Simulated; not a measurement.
NiSi₃: single-point calculation

The run: single-point calculation of NiSi₃ (Fm-3m, 4 atoms in the cell). Method and program: DFT, PBE, plane waves, PAW, no spin polarisation.

The structure was made by a generator, so it may or may not be a known phase. Figures and captions count atoms from 1; the log counts them from 0 in places.

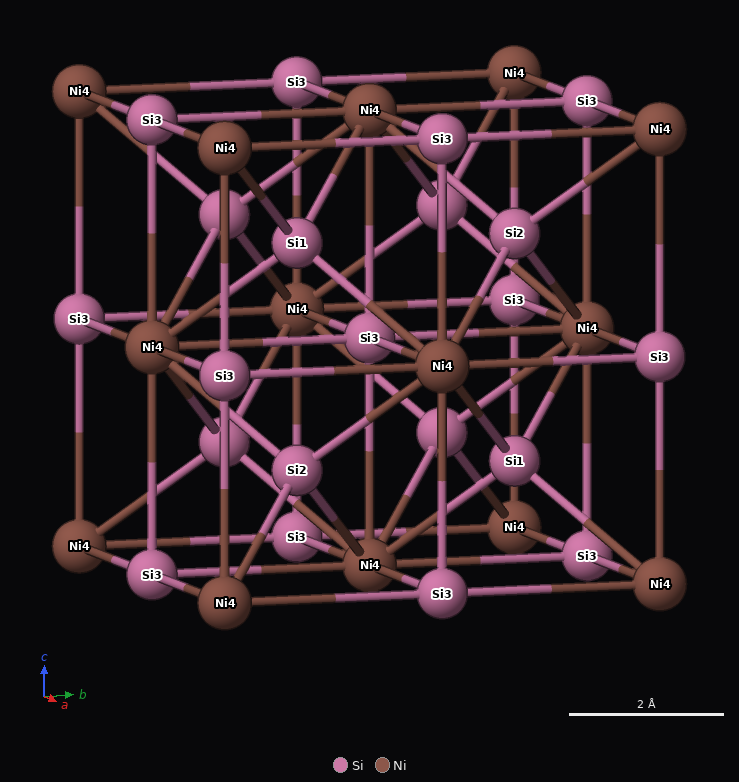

*The structure (ball-and-stick view of the cell 4 times as large as that of the calculation, set on its symmetry axes, seen slightly off an axis; atoms are numbered from 1 in the order of the input). An atom can appear more than once, as a periodic image.*

Input
```yaml
crystal:
  lattice:
    - [0.0, 2.9869919073, 2.9869919073]
    - [2.9869919073, 0.0, 2.9869919073]
    - [2.9869919073, 2.9869919073, 0.0]
  atoms:
    - { symbol: Si, position: [0.25, 0.25, 0.25] }
    - { symbol: Si, position: [0.75, 0.75, 0.75] }
    - { symbol: Si, position: [0.5, 0.5, 0.5] }
    - { symbol: Ni, position: [0.0, 0.0, 0.0] }
basis:
  ecutwfc: 420
kpoints:
  mp_grid: { grid: [18, 18, 18] }
hamiltonian:
  xc: pbe
scf:
  occupations: { method: gaussian, width: 0.1 }
output:
  forces: true
  eigenvalues: true
  stress: true
```

Hardware: 1 thread of Intel Xeon @ 2.50GHz (Skylake/Cascade Lake), 189 GiB of memory available, shared host.

Launched with:
```bash
dft run input.yaml --threads 1 --pin off --max-ram 2560MiB --backend cpu --events-out ev --progress --plain --runs-dir out
```

The program's output
```
Engine: dft, x86_64-unknown-linux-gnu
Pseudopotentials: kind: paw
Pseudopotential: Si, paw, valence charge 4, recommended cutoff 420 eV (normal), Si.paw
Pseudopotential: Ni, paw, valence charge 18, recommended cutoff 420 eV (normal), Ni.paw
Functional definition: PBE
  parameter kappa = 0.804
  parameter beta = 0.06672455060314922
  exchange = pbe_x(kappa = kappa, mu = beta*pi^2/3)
  correlation = pbe_c(beta = beta)
Crystal: 4 atoms, lattice volume = 53.301 Å³
Basis set: ecut = 420 eV, 1037 PW (Γ), exchange–correlation on 60×60×60 points (8 copies of the dense FFT grid, shifted against one another)
Bands: 19, of which v1, the nominal top of the filled ones, is band 15 counted from 1 (14 counted from 0)
Symmetry: 48 space group operations
Space group: Fm-3m (ITA 225), of the structure as read, at distance tolerance 3.8e-5 Å
k-points: 195 of 5832
Non-local potential: Si, projectors of the file, l = 0: 2, l = 1: 2, l = 2: 2
Non-local potential: Ni, projectors of the file, l = 0: 3, l = 1: 2, l = 2: 3, l = 3: 1
PAW form: soft (Blöchl's): semilocal exchange-correlation on the pseudo side does not see the compensation charge
PAW one-centre angular grid: Si, 110 points (default); XC on 64 Gauss nodes
PAW one-centre angular grid: Ni, 590 points (default); XC on 64 Gauss nodes
Initial density: superposition of atomic densities (neutral atoms: chi_scale 0, normalization atom), corrected by the library's trained network
Initial wavefunctions: pseudopotential atomic-orbital guess
Functional: x = pbe(κ = 0.804, μ = 0.2195149727645171), c = pbe(β = 0.06672455060314922)
SCF iter   1: F=—  HF=-7746.000185 eV  |F-HF|=—  |Δ(HF+E_count)|=         —  Δρ=1.19e-2  dr2=7.00e-2  ethr=1.77e-3  ⟨swp⟩=5.4  Hψ=18400  notcnv=0
preconditioner: auto → Kerker (q_TF=auto, 2.479 Å⁻¹)  [metal: Δε(μ)=0.012 eV  Ē_g=6.673 eV  σ=0.100 eV  W_gap=0.07  n_scr=14 (ndim 8)  ℏωp=23.9 eV  f_vac=0.000  D(μ)=1.76/eV (n_scr^D=14)]
SCF iter   2: F=—  HF=-7745.995987 eV  |F-HF|=—  |Δ(HF+E_count)|=   4.20e-3  Δρ=3.25e-3  dr2=8.16e-3  ethr=2.33e-4  ⟨swp⟩=1.0  Hψ=5278  notcnv=0
SCF iter   3: F=—  HF=-7745.995014 eV  |F-HF|=—  |Δ(HF+E_count)|=   9.73e-4  Δρ=1.16e-3  dr2=1.16e-3  ethr=2.72e-5  ⟨swp⟩=1.0  Hψ=3700  notcnv=0
SCF iter   4: F=—  HF=-7745.994893 eV  |F-HF|=—  |Δ(HF+E_count)|=   1.21e-4  Δρ=3.85e-4  dr2=5.16e-5  ethr=3.85e-6  ⟨swp⟩=1.8  Hψ=5160  notcnv=0
SCF iter   5: F=—  HF=-7745.994877 eV  |F-HF|=—  |Δ(HF+E_count)|=   1.65e-5  Δρ=4.01e-5  dr2=8.49e-7  ethr=1.72e-7  ⟨swp⟩=2.4  Hψ=6174  notcnv=0
SCF iter   6: F=-7745.994877 eV  HF=-7745.994877 eV  |F-HF|=2.00e-8  |Δ(HF+E_count)|=   7.25e-8  Δρ=6.95e-6  dr2=2.11e-8  ethr=3.33e-10  ⟨swp⟩=5.8  Hψ=17683  notcnv=0
SCF 1 converged in 6 iterations: F = -7745.994877 eV  dr2 = 2.11e-8
  greatest PAW one-centre occupation: 1.001 electrons in one spin orbital (limit 2), on the Ni atom at site 3 (counted from 0), in its partial waves of l = 1
SCF converged after 6 iterations
Free energy (F): -7745.994877 eV
Harris-Foulkes:  -7745.994877 eV  (|F-HF|=2.00e-8)
Internal energy: -7745.985819 eV  (E = F + TS)
E sigma→0 (E₀):  -7745.990348 eV
Entropy (-TS):   -0.009058 eV (-2.265 meV/atom)
Fermi energy:    12.575315 eV
--- Per-component energies (eV) ---
  E_band       = -307.185192
  E_kinetic    = 407.979021
  E_local      = -5000.168238  (includes V_loc(G=0)·N_el)
  E_nonlocal   = 716.310689
  E_hartree    = 2180.342778
  E_xc         = -253.200067
  E_vxc        = -253.258084  (∫ρ·V_xc dr)
  E_paw        = -3170.352854  (= ΣΔE_a)
  E_vpaw       = -538.738423  (= ΣTr[D̂ρ^β])
  E_aug_tail   = 0.000536  (compensation charges beyond the density's cutoff)
  E_ewald      = -2626.897684
  E_smearing   = -0.009058  (= −TS)
  E_closure    = 0.000000  (closes the sum)
  Σ components = -7745.994877   (vs F -7745.994877, Δ=0.00e0)
--- Forces (eV/Å), atoms counted from 1 ---
  atom   1  Si     0.00000000    -0.00000000    -0.00000000
  atom   2  Si    -0.00000000    -0.00000000     0.00000000
  atom   3  Si    -0.00000000     0.00000000     0.00000000
  atom   4  Ni     0.00000000     0.00000000    -0.00000000
  max |Σ_I F_I| component: 2.43e-17 eV/Å
--- Stress (GPa, compression-positive) ---
       -0.030850       0.000000       0.000000
        0.000000      -0.030850      -0.000000
        0.000000      -0.000000      -0.030850
  P = ⅓ Tr σ = -0.0308 GPa (-0.308 kbar)
--- Band table (eV; the first three rows and the last of 195) ---
  k-point 0: bands = ["-90.7417", "-51.1550", "-51.1550", "-51.1550", "-1.4221", "8.3499", "8.3499", "8.3499", "9.5998", "10.1800", "10.1800", "10.5171", "10.5171", "10.5171", "11.9404", "13.0033", "13.0033", "13.0033", "14.5026"]
  k-point 1: bands = ["-90.7417", "-51.1550", "-51.1550", "-51.1550", "-1.3849", "7.9896", "8.3397", "8.3397", "9.8142", "10.0255", "10.0255", "10.2854", "10.7028", "10.7028", "12.2471", "12.9850", "12.9850", "13.0152", "14.4050"]
  k-point 2: bands = ["-90.7417", "-51.1551", "-51.1550", "-51.1550", "-1.2733", "7.2595", "8.3070", "8.3070", "9.6657", "9.8250", "9.8250", "10.4563", "10.9897", "10.9897", "12.3235", "12.8950", "12.8950", "13.4730", "14.2578"]
  k-point 194: bands = ["-90.7417", "-51.1552", "-51.1552", "-51.1551", "2.8193", "3.0370", "3.4349", "5.3220", "9.2335", "9.7603", "10.2678", "10.3118", "10.8430", "12.3563", "12.4372", "12.9314", "13.8563", "16.7100", "18.5654"]
```

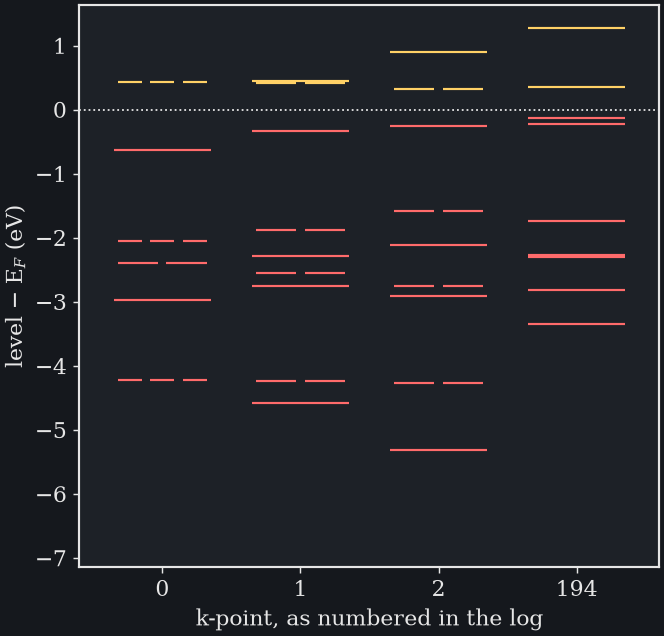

*Kohn–Sham levels near the Fermi level (dotted) at the few k-points that the log prints; levels within 0.02 eV of each other stand side by side.*

The system is metallic on the full mesh.

Key numbers

```csv
quantity,value
outcome,converged
space group (tolerance 0.01 Å),Fm-3m (225)
electrons treated,30
free energy,−7745.9949 eV
Fermi energy,12.575 eV
gap on the k-point mesh,none (metallic)
pressure,−0.03 GPa
largest force (length of the vector),under 0.001 eV/Å
wall time,19 s
peak memory,0.47 GiB
```

Remarks

Settings chosen away from the usual ones: kpoints.mp_grid.grid set to [18, 18, 18] (from [14, 14, 14]). The run has no spin polarisation, so a magnetic state may lie lower.
